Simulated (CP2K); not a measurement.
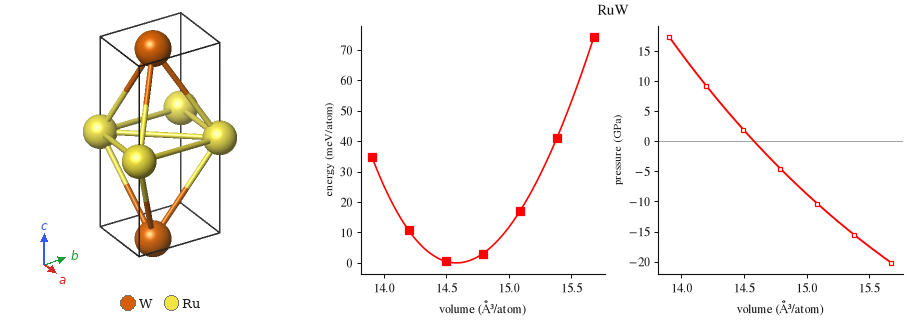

Method: DFT in Gaussian orbitals with a plane-wave density, no spin polarisation; energies at scaled volumes of the given cell, shape and fractions fixed, counted from the fit's minimum, third-order Birch-Murnaghan fit (CP2K 2026.2). Level: PBEsol.

- k mesh: 11×11×6
- occupations: Fermi–Dirac
- smearing width: 0.05 eV
- potentials: GTH PBE with UZH TZVP basis
- density cutoff: 6123 eV
- program settings: ngrids 5, basis sets W TZVP-MOLOPT-PBE-GTH-q14, basis sets Ru TZVP-MOLOPT-PBE-GTH-q16, cutoff ry 450 Ry, rel cutoff ry 60 Ry

Structure:
```xyz
2
Lattice="2.7668 0.0000 0.0000 -1.3834 2.3961 0.0000 0.0000 0.0000 4.4622" Properties=species:S:1:pos:R:3 pbc="T T T"
W     1.3834    0.7987    0.0000
Ru    0.0000    0.0000    2.2311
```

**Figure.** Energy and pressure against volume for RuW, space group P-6m2 (No. 187). The conventional cell is drawn beside the plot.

A third-order Birch–Murnaghan fit gives V0 = 14.58 Å³/atom, B0 = 327 GPa and B′ = 4.5. The energy is 34.91 meV/atom at volume 13.90 Å³/atom and 74.08 meV/atom at 15.68 Å³/atom; the lowest computed point is at volume 14.50 Å³/atom (0.51 meV/atom). The pressure falls from 17.27 GPa at volume 13.90 Å³/atom to −20.21 GPa at 15.68 Å³/atom, and changes sign near 14.58 Å³/atom.

Keep in mind: shape and atomic fractions are frozen while scaling, which makes layered, chain and framework solids too stiff.

Timing: the PBEsol equation of state behind this (2 atoms in its input) took 16 min (wall time) on one thread of Arm Neoverse V1. The host was shared with other jobs, which can slow a run.
